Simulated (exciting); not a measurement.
# The Mg K edge of MgO from the Bethe–Salpeter equation

Periclase (MgO) in the cubic space group Fm3̄m; a = 4.217 Å. The absorbing Mg atom has six O at 2.11 Å as nearest neighbours. The all-electron program exciting solved the Bethe–Salpeter equation for the Mg K edge on PBEsol bands, with 10 empty bands on 6 × 6 × 6 k-points and a Lorentzian half width of 0.45 eV. The legend names which part of the interaction between the excited electron and the core hole is kept.

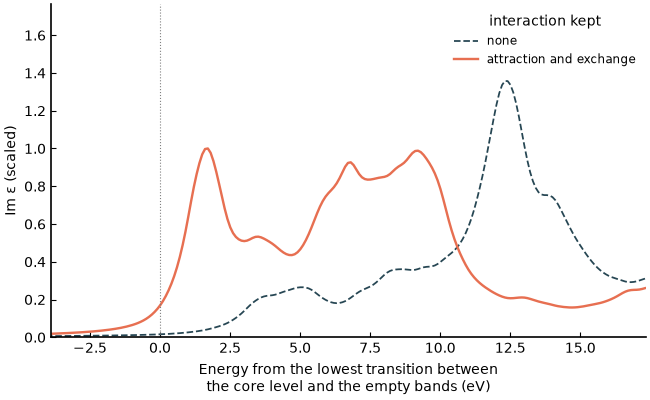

In the range drawn the curve without any interaction is highest at 12.4 eV, the one with the full interaction at 1.7 and 9.2 eV. Of the absorption drawn, the part below 3 eV rises from 3 to 23 %: the attraction between the electron and the hole moves weight down. The first bright line lies 0.2 eV above the plot's zero but 0.1 eV below the lowest transition that this mesh of k-points holds: the core hole attracts the electron, but whether it binds it this run doesn't tell. On 216 k-points such energies aren't converged. Leaving out the exchange part of the interaction changes the curve by at most 1 % of its height. The computed onset is no measured edge energy, so only energy differences are shown.

Measured cost of this study's runs, whether or not they are used above (exciting, PBEsol, LAPW, MgO, 2 atoms, k-mesh 6×6×6), on shared hosts:

| run | empty bands | hardware | runs | wall time |
| --- | --- | --- | --- | --- |
| SCF | – | 4 MPI ranks of Arm Neoverse V1 | 2 | 12 s each |
| core-level BSE | 10 | 4 MPI ranks of Arm Neoverse V1 | 1 | 8.8 min |
| independent-particle core spectrum, from stored matrix elements | 10 | 4 threads of Arm Neoverse V1 | 1 | 1.5 s |
| core-level BSE without exchange, from stored matrix elements | 10 | 4 threads of Arm Neoverse V1 | 1 | 39 s |

Each time is that of one step. Some steps read the files of earlier runs, which need not all be listed here.
